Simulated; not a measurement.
# Charge state 0 of V_Zn-H2 in ZnO (P6_3mc), part 2 of 2

How does the lattice of ZnO (P6_3mc) respond to V_Zn-H2 at charge 0, and which states lie at the filling edge? The model is a cell of 72 host atoms with 1 Zn taken out and 2 H put in.

Plane-wave PAW DFT, r2SCAN; relaxation and single points of a defect supercell.

So far: The starting structure; Relaxing the atoms, r2SCAN.

## Step 2: Relaxing the atoms, r2SCAN (continued)

Level of this step: plane-wave PAW DFT, r2SCAN; relaxation of all atoms of a defect supercell; PAW set soft_1.

Relaxation path:

```
step  energy less that of the first step (eV)  largest force component (eV/Å)
   1                                   0.0000                          1.6467
   2                                  -0.9033                          1.0299
   3                                  -1.4584                          0.5199
   4                                  -1.4954                          0.1371
   5                                  -1.4971                          0.0179
   6                                  -1.4971                          0.0180
```

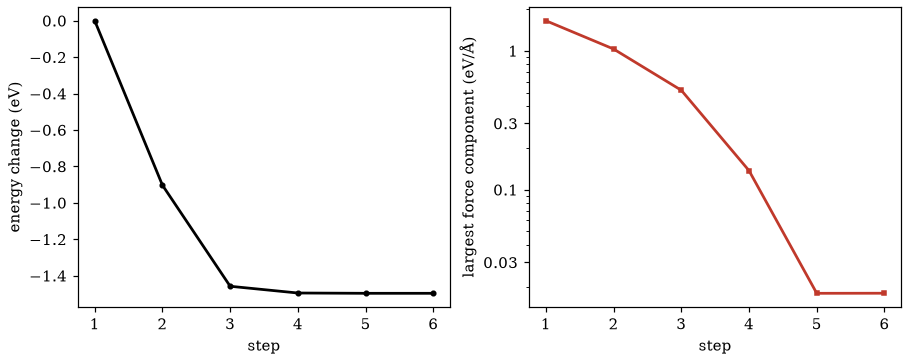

Energy and largest force along the relaxation.

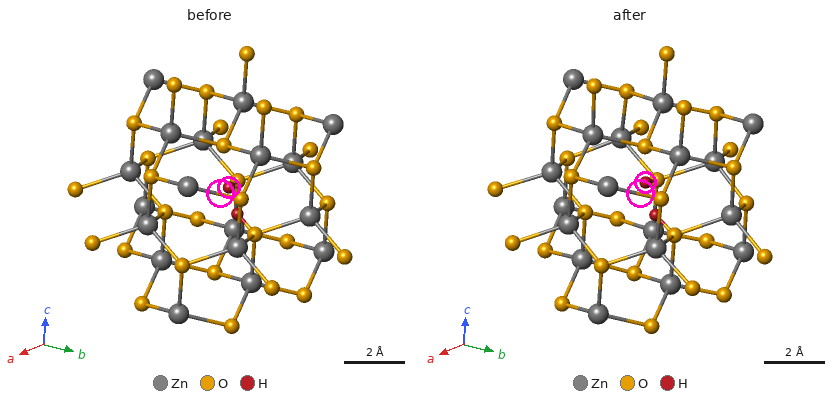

Before and after: the atoms that start within 5 Å of the centre. H73, which moves most, is ringed if it is among them. A ring with no atom in it marks the empty centre.

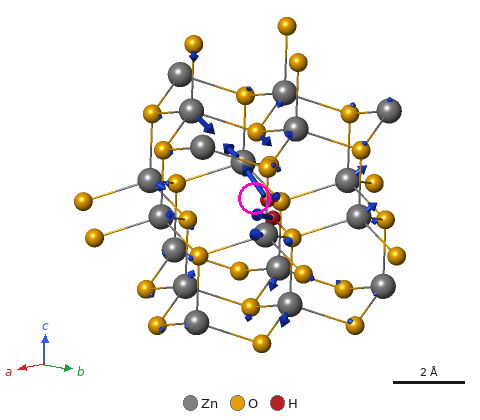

Displacements in the relaxation from the typed sites near the centre, exaggerated, the mean shift taken out; the longest in the cell stands for 0.21 Å. A ring marks the centre wherever it is empty.

The atoms that moved most (Å, from the sites as typed, ahead of the random displacement, the mean shift of all atoms taken out):

```csv
atom,dx,dy,dz,length
H73,-0.007,-0.188,0.095,0.210
H72,0.168,0.092,0.072,0.204
Zn37,-0.069,0.039,-0.081,0.113
Zn6,0.005,-0.106,0.034,0.112
Zn69,0.095,0.047,0.031,0.110
Zn40,0.015,-0.015,-0.071,0.074
O39,-0.046,0.018,-0.048,0.068
Zn9,0.024,-0.003,-0.064,0.068
```

The largest force component ends at 0.0180 eV/Å, within the tolerance of 0.02 eV/Å. The energy fell by 1.50 eV, counted from the randomly displaced start.

Neighbours of the ideal centre at the end:

```csv
atom,distance (Å)
H72,1.051
H73,1.058
O39,1.929
O35,1.970
O42,1.996
O11,2.000
Zn37,3.094
Zn44,3.162
Zn33,3.169
Zn13,3.171
Zn61,3.183
Zn30,3.184
```

Neighbours of the added atoms: H72: O42 0.97, H73 1.92, O39 2.39 Å; H73: O11 0.97, H72 1.92, O39 2.37 Å.

## Step 3: Single point on the relaxed structure

Defect states can disperse in a cell of this size, so the energy is taken again at a 2×2×2 shifted mesh, on the relaxed structure. This run also reports how far each state near the gap is spread, and the spin density at the nuclei.

The sampling is now a 2×2×2 shifted mesh.

Input file q0_M2.point/input.yaml:

```yaml
crystal:
  checkpoint: "../q0_M2.relax.run"
  host: checkpoint
basis:
  ecutwfc: 500
  xc_grid: 2
hamiltonian:
  xc: r2scan
  pseudopotentials: { kind: paw, paw: { folder: soft_1 } }
kpoints:
  mp_grid: { grid: [2, 2, 2], shift: [0.5, 0.5, 0.5] }
magnetization:
  spin_polarized: true
  initial_magnetization: 2
  spin_locking: { lock_magnetization: hard }
scf:
  occupations: { method: fermi_dirac, width: 0.01 }
  max_iter: 100
output:
  forces: true
  eigenvalues: true
  charged_corrections:
    epsilon: [5.3, 5.3, 5.34]
    static_epsilon: [10.07, 10.07, 10.93]
    defect_position: [0.444444, 0.555556, 0.500209]
  eigenstates: { localisation: true }
  populations: true
  efg: {}
  band_densities: [{ bands: [v1, v1] }, { bands: [c1, c1] }]
  write_density: true
  write_potential: true
  volumetric_format: npy
checkpoint:
  read: "../q0_M2.relax.run"
  write: "../q0_M2.point.run"
  compress: false
  write_wavefunctions: false
  write_every: 100000
```

Launch:

```sh
$ dft run input.yaml --threads 4 --pin off --max-ram 15073MiB --backend cpu --events-out ev --progress --plain --runs-dir out
```

Numbers of over 12 decimals in the logs are rounded to 6 here.

Log:

```text
[...]
crystal.checkpoint: the structure is that of <dir>, a `relax` run, at its step 6: its result, under r2scan at a charge of 0 e; 73 atoms read, 0 with a starting moment; crystal.structure_sha256 for this input is
[...]
Crystal: 73 atoms, lattice volume = 850.248 Å³
Basis set: ecut = 500 eV, 21561 PW (Γ), exchange–correlation on 144×144×160 points (8 copies of the dense FFT grid, shifted against one another)
Bands: 393, of which v1, the nominal top of the filled ones, is band 319 counted from 1 (318 counted from 0)
Symmetry: 1 space group operations
[...]
k-points: 4 of 8 (time reversal used)
[...]
Stability of the state it starts from, as read at its close in the collinear treatment: not read, because the mixer in use, unlike msr1, does not test its closes by its own steps (another_mixer); its run was given moments
Starting moments: Σ|m| = 2 μB on 73 of 73 sites; this step starts from the density that it was given
[...]
SCF iter  12: F=-136920.359011 eV  HF=-136920.359011 eV  |F-HF|=1.10e-8  |Δ(HF+E_count)|=   6.75e-8  Δρ=1.41e-6 (↑1.41e-6 ↓1.30e-6)  dr2=4.59e-8  dr2_τ=2.33e-10  dr2_m=2.55e-10  M=2.000 μB ∫|m|=2.010 μB  ethr=1.57e-11  ⟨swp⟩=9.5  Hψ=21266  notcnv=0
SCF 1 converged in 12 iterations: F = -136920.359011 eV  dr2 = 4.59e-8
[...]
this state was not tested for a lower state beside it, because the mixer in use, unlike msr1, does not test its closes by its own steps (another_mixer; see scf.mixing.algorithm and scf.lower_state_search)
SCF converged after 12 iterations
Magnetization: 2.0000 μB (320.0000 up, 318.0000 down)
Absolute magnetization: 2.0127 μB (∫|ρ↑−ρ↓|, with the PAW one-centre terms)
[...]
Per-site moments (μB) at R_I (Å): [(0.00773267, 0.811708), (0.00884669, 0.810674), (0.025286, 0.803249), [... 70 left out ...]
Free energy (F): -136920.359011 eV
[...]
Internal energy: -136920.354486 eV  (E = F + TS)
E sigma→0 (E₀):  -136920.356749 eV
Entropy (-TS):   -0.004525 eV (-0.062 meV/atom)
Fermi energy:    7.927453 (↑ 9.677295, ↓ 6.560139) eV
[...]
--- Forces (eV/Å), atoms counted from 1 ---
  atom   1  Zn     0.00401369     0.02445714    -0.00196546
  atom   2  Zn    -0.00826727     0.02573142     0.00240839
  [... 8 atoms left out ...]
  atom  11  O     -0.02894468    -0.01671719     0.00009305
  [... 1 atom left out ...]
  atom  13  Zn     0.04050727     0.04963682     0.01151507
  [... 19 atoms left out ...]
  atom  33  Zn     0.02771228    -0.00079650     0.06403766
  [... 1 atom left out ...]
  atom  35  O     -0.00417810    -0.02809585    -0.03082904
  [... 1 atom left out ...]
  atom  37  Zn    -0.04000751     0.02379347    -0.04845867
  [... 1 atom left out ...]
  atom  39  O      0.00534018     0.04104990     0.04248092
  [... 2 atoms left out ...]
  atom  42  O      0.00019560     0.03357379     0.00342108
  [... 1 atom left out ...]
  atom  44  Zn    -0.02797914    -0.08028995    -0.00085919
  [... 27 atoms left out ...]
  atom  72  H      0.00957661    -0.00212591     0.01104431
  atom  73  H      0.01895181    -0.00188068     0.00832089
  max |Σ_I F_I| component: 8.46e-3 eV/Å
--- PAW observables at the nuclei: V_zz in 10²¹ V/m², potentials from the cell's mean, atoms counted from 1 ---
  [... 20 lines on atoms farther from the defect left out ...]
  atom  11  O  V_zz =    +9.759848   η = 0.0161   by run symmetry: allowed
            electrostatic potential = -622.578066 V   contact ρ = 2154.782106 e/Å³   contact ρ_s (e/Å³): all electrons +0.394019, valence +0.390607
  [... 2 lines on atoms farther from the defect left out ...]
  atom  13  Zn V_zz =    -2.212857   η = 0.3762   by run symmetry: allowed
[...]
atom  33  Zn V_zz =    -2.142652   η = 0.4698   by run symmetry: allowed
[...]
atom  35  O  V_zz =    -2.830720   η = 0.1462   by run symmetry: allowed
[...]
atom  37  Zn V_zz =    -3.236208   η = 0.3771   by run symmetry: allowed
[...]
atom  39  O  V_zz =    -3.680643   η = 0.1919   by run symmetry: allowed
[...]
atom  42  O  V_zz =    +9.775238   η = 0.0150   by run symmetry: allowed
[...]
atom  44  Zn V_zz =    -2.258825   η = 0.3678   by run symmetry: allowed
[...]
atom  72  H  V_zz =    +3.906583   η = 0.0384   by run symmetry: allowed
[...]
atom  73  H  V_zz =    +3.905868   η = 0.0386   by run symmetry: allowed
[...]
--- Band table (eV; the first three rows and the last of 8) ---
[...]
[... further k-points left out ...]
--- Löwdin populations: 73 sites ---
  site symbol       q [e]    m [muB]
     0     Zn     10.5304     0.0205
     1     Zn     10.5300     0.0207
  [... 8 atoms left out ...]
    10      O      7.0358     0.0100
  [... 1 atom left out ...]
    12     Zn     10.5205     0.0217
  [... 19 atoms left out ...]
    32     Zn     10.5192     0.0225
  [... 1 atom left out ...]
    34      O      7.2505     0.1106
  [... 1 atom left out ...]
    36     Zn     10.5208     0.0211
  [... 1 atom left out ...]
    38      O      7.2503     0.0973
  [... 2 atoms left out ...]
    41      O      7.0357     0.0100
  [... 1 atom left out ...]
    43     Zn     10.5224     0.0216
  [... 27 atoms left out ...]
    71      H      0.6184     0.0032
    72      H      0.6186     0.0032
  spilling = 0.009149 (of n_electrons = 638.000000)
--- Band densities, each state counted as filled ---
  window                                       electrons  max residual (eV)  cut levels
  bands: [v1, v1]                    1.000000 + 1.000000             4.7e-5           0
  bands: [c1, c1]                    1.000000 + 1.000000             1.9e-4           0
```

Wall time 8.1 min (4 threads of Arm Neoverse V2, shared host); peak memory 8.2 GiB; 31 min of CPU time.

The column dr2 measures how far the density is from self-consistency, as an energy; F and HF (Harris–Foulkes) agree once it is small.

Under r2SCAN at a 2×2×2 shifted mesh the largest force component on this structure is 0.08 eV/Å.

From eigenstates.tsv, first k-point; energies on the run's zero. The participation number counts the atoms that a state is spread over, of 73; bands count from 0.

```
spin  band  energy (eV)  occupation  participation  largest share on  share
down   313        6.274        1.00           48.9               O39   0.06
down   314        6.290        1.00           52.1               O35   0.05
down   315        6.313        1.00           47.7               O35   0.05
down   316        6.361        1.00           42.4               O35   0.08
down   317        6.473        1.00           44.6               O39   0.07
down   318        6.559        0.53           23.5               O35   0.14
down   319        9.360        0.00           71.4               O50   0.02
down   320       10.226        0.00           58.9               O43   0.02
down   321       10.264        0.00           59.5              Zn34   0.03
down   322       10.525        0.00           69.7                O4   0.02
down   323       11.140        0.00           57.0               O43   0.03
  up   314        6.231        1.00           49.2               O35   0.05
  up   315        6.249        1.00           53.7               O35   0.04
  up   316        6.276        1.00           45.5               O35   0.07
  up   317        6.402        1.00           40.9               O39   0.07
  up   318        6.457        1.00           52.8               O39   0.05
  up   319        9.295        1.00           71.5               O50   0.02
  up   320       10.164        0.00           59.1               O43   0.02
  up   321       10.202        0.00           59.7              Zn34   0.03
  up   322       10.464        0.00           69.7                O4   0.02
  up   323       11.082        0.00           57.1               O16   0.03
  up   324       11.129        0.00           58.5               O66   0.03
```

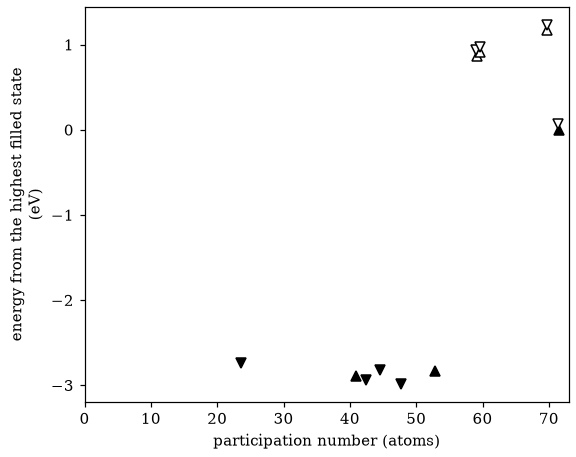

States next to the filling edge at the first k-point: energy against spread. Filled marks are occupied, open marks empty; triangles up and down are the spins.

Valence electrons by atom (Löwdin), nearest atoms first, with the excess over far atoms of the same element, which can also hold differences between inequivalent host sites (the log counts sites from 0):

```
atom  distance from the centre (Å)  electrons  excess
 H72                          1.05      0.618       -
 H73                          1.06      0.619       -
 O39                          1.93      7.250  -0.059
 O35                          1.97      7.250  -0.058
 O42                          2.00      7.036  -0.273
 O11                          2.00      7.036  -0.273
Zn37                          3.09     10.521  -0.008
Zn44                          3.16     10.522  -0.007
```

The largest moments in the atoms' spheres: O35 0.09, O39 0.08, O63 0.04, O32 0.04, O38 0.04, O59 0.04 μB.

Isotropic hyperfine couplings from the contact spin densities (Fermi contact term with core polarisation, no dipolar part), the largest:

```
atom  isotope  distance from the centre (Å)  contact spin density (e/Å³)  A (MHz)
 O50      17O                          4.98                        0.526    -23.6
 O24      17O                          5.93                        0.509    -22.8
 O20      17O                          6.46                        0.502    -22.5
 O43      17O                          4.56                        0.493    -22.2
 O67      17O                          4.58                        0.493    -22.1
 O54      17O                          6.75                        0.492    -22.1
  O4      17O                          4.57                        0.490    -22.0
 O71      17O                          3.80                        0.488    -21.9
  O3      17O                          3.80                        0.488    -21.9
 O19      17O                          3.75                        0.487    -21.9
```

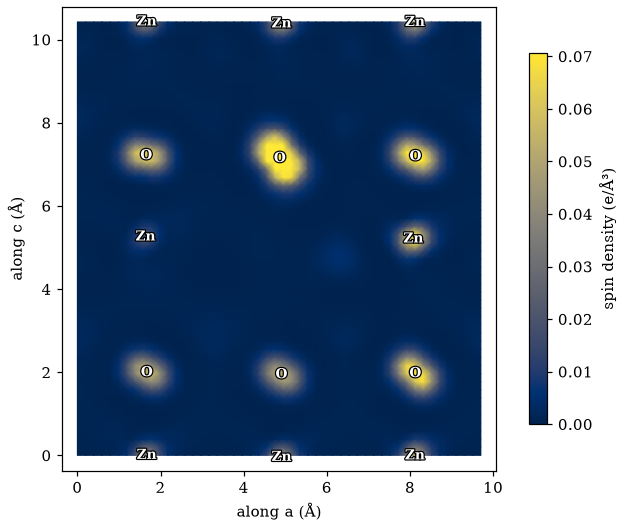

Spin density in the ac plane at fractional y = 0.556, through the centre, with atoms of Zn and O within 0.45 Å of it.

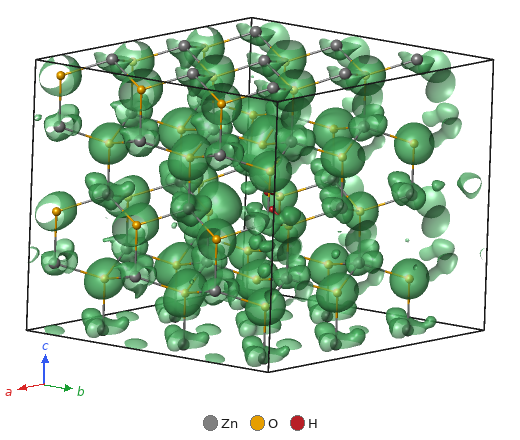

Surface of spin density = 0.002 e/Å³, which holds about 70 % of the integral of its size.

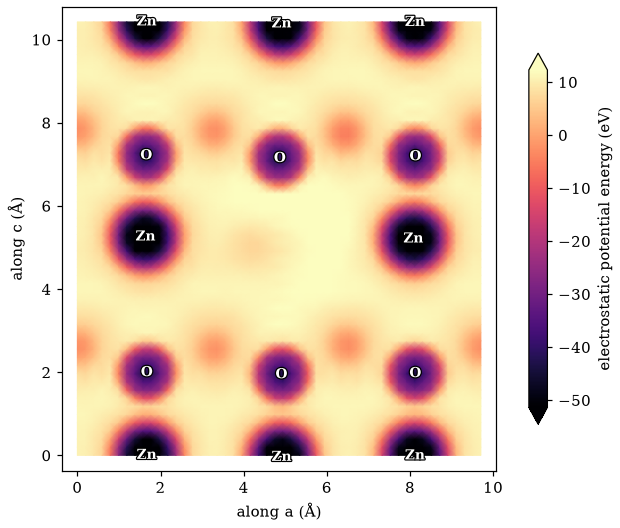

Electrostatic potential energy in the ac plane at fractional y = 0.556, through the centre, with atoms of Zn and O within 0.45 Å of it. With pseudopotentials it is smooth inside the atoms' cores, unlike the true potential.

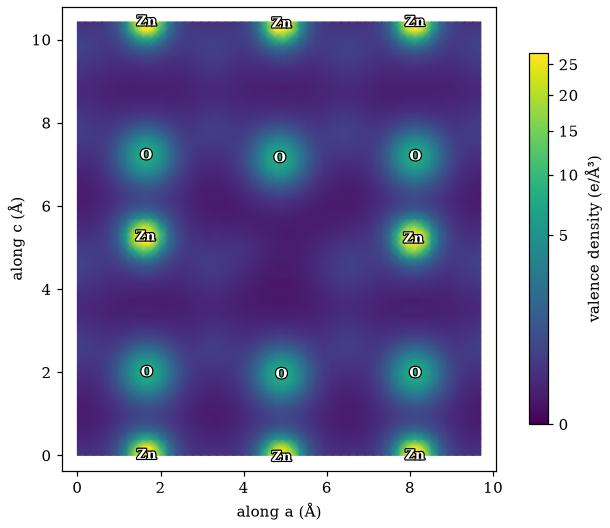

Valence density in the ac plane at fractional y = 0.556, through the centre, with atoms of Zn and O within 0.45 Å of it. It is the smooth field of the valence electrons, not physical close to the nuclei. The colour scale is stretched toward low values.

From the caveats of place-levels on the r2SCAN run of this state at a 2×2×2 shifted mesh, each cut to its opening words:

- charge 0 (2 μB): its moments are held at its close (magnetization.spin_locking), by a field of 1.367 eV a Bohr magneton, and its energy and levels are of the state that this [...]
- charge 0 (2 μB): flagged: stability check not made

## Step 4: Results

- charge: 0
- total moment: 2.00 μB, locked in the input
- energy over the lowest state of this charge, uncorrected: 2.41 eV
- energy gained in the first finished relaxation of this state as set up: 1.50 eV, from the start as set up
- largest displacement from the places given at the start: 0.21 Å
- atoms nearest to the centre: H 1.05, H 1.06, O 1.93, O 1.97, O 2.00, O 2.00 Å
- states at the filling edge: filled in part
- largest moment in an atom's sphere: 0.09 μB on O35

In words: At charge 0 the cell relaxes by 1.50 eV from its start (a figure that depends in part on that start) in its first finished relaxation; after the last one (r2SCAN) atoms stand up to 0.21 Å from the places given at the start. place-levels (r2SCAN) holds charge 0 at 0 μB (lowest) and 2 μB (2.41 eV over the lowest), and puts (+1/0) at 0.00 eV (with band filling) above the valence top, with a gap of 1.23 eV. Another run of this charge, with another spin or start, lies 2.41 eV lower under r2SCAN at a 2×2×2 shifted mesh, so this is not the ground state. The energy fell by 1.497 eV from the randomly displaced start; against the sites as typed, H73 ends farthest off, by 0.21 Å, once the mean shift is taken out. Under r2SCAN at a 2×2×2 shifted mesh, some levels at the filling edge are filled in part, under a smearing of 0.01 eV. Under r2SCAN the spin or a carrier reads as spread out; as far as it is, those hyperfine couplings shrink as the cell grows and aren't those of a centre alone. Limits: r2SCAN makes the gap too small and tends to spread out bound carriers.

[Logs are printed without paths, hosts, clocks, repeated set-up lines and the standing remarks that a program may print on its own settings, such as how far it seeks lower states.]

[Hosts, paths, dates, database ids (printed as entryN), source tags and the programs' standing remarks are cut or masked in the printed files.]

[A defect's name tells the site on which it was built; relaxed atoms can leave that site.]

[For some hosts the program warned that the k-mesh of the response run may be too coarse for force constants and the static dielectric constant; such warnings are not shown here.]
